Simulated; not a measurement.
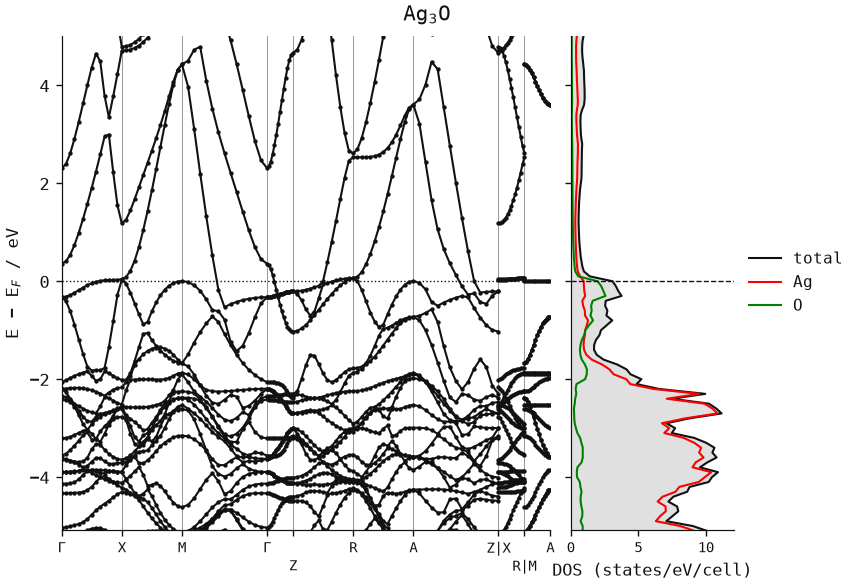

Band structure and density of states. Energies are counted from the Fermi level. The partial curves are projected on Löwdin-orthogonalised atomic shells; they sum to less than the total at higher energies, where shells without a projector contribute.

Q: What lattice type does the k path imply?

A: A primitive tetragonal lattice: the path Γ–X–M–Γ–Z–R–A–Z|X–R|M–A runs through the special points of its Brillouin zone.

The material is Ag₃O, space group P4/mmm, 4 atoms in the cell.

Level of theory: DFT PBE, scalar-relativistic, plane waves, PAW, no spin polarisation, 16×16×8 k mesh, 420 eV cutoff, Gaussian smearing of 0.1 eV.

Q: Does this material conduct, going by its bands?

A: A metal: bands cross the Fermi level along this path.

Q: What is the density of states at the Fermi level?

A: The density of states at the Fermi level isn't well fixed here: it changes fast, and within 0.3 eV it runs from 0.86 to 3.8 per eV and cell.

The structure is an invented one, so it need not be a known or stable phase. The electron count is odd and the run has no spin polarisation, so a magnetic state may lie lower.

Cost: the PBE single point behind this (4 atoms in its input) took 72 s of wall time on one thread of Arm Neoverse V2, with a peak memory of 0.81 GiB. The command was `dft run input.yaml --threads 1 --pin off --max-ram 2560MiB --backend cpu --events-out ev --progress --plain --runs-dir out`. The host was shared, and the program was a development build.
